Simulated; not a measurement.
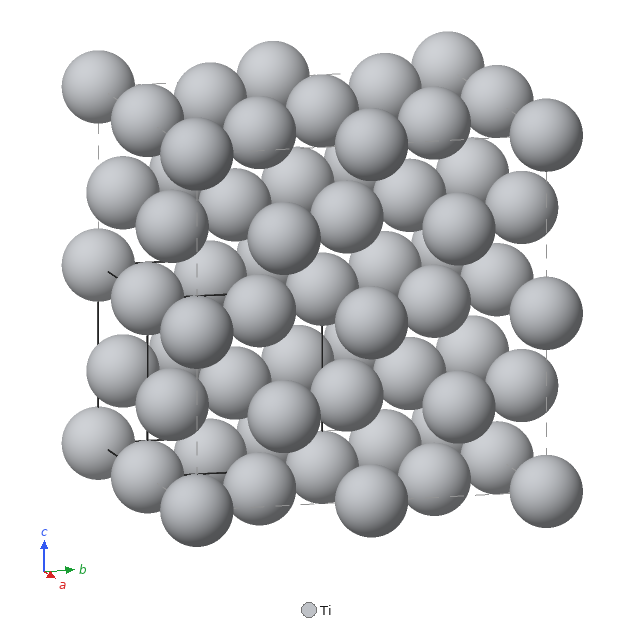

The image is a spheres-only drawing of a crystal, viewed slightly off an axis. The solid box is one conventional unit cell, and 2×2×2 cells are shown. Cell: a = 4.112 Å, b = 4.112 Å, c = 4.112 Å, α = 90.00°, β = 90.00°, γ = 90.00°.

- The element is titanium.
- The structure has Fm-3m (No. 225) symmetry and a face-centred cubic lattice.
- Type of structure: face-centred cubic (Cu type).
- The cell holds four atoms.
- The neighbours of Ti are twelve Ti in a cuboctahedral arrangement at about 2.9 Å.

It goes back to a structure as deposited in the Crystallography Open Database, with elements exchanged, so it need not be a known form of the compound. It was relaxed with DFT PBE, scalar-relativistic, plane waves, PAW.

Timing: the PBE cell relaxation behind this (3 atoms in its input) took 64 s (wall time) on one thread of AMD EPYC 7R43 (Zen 3), with a peak memory of 0.72 GiB. The host was shared, and the program was a development build.
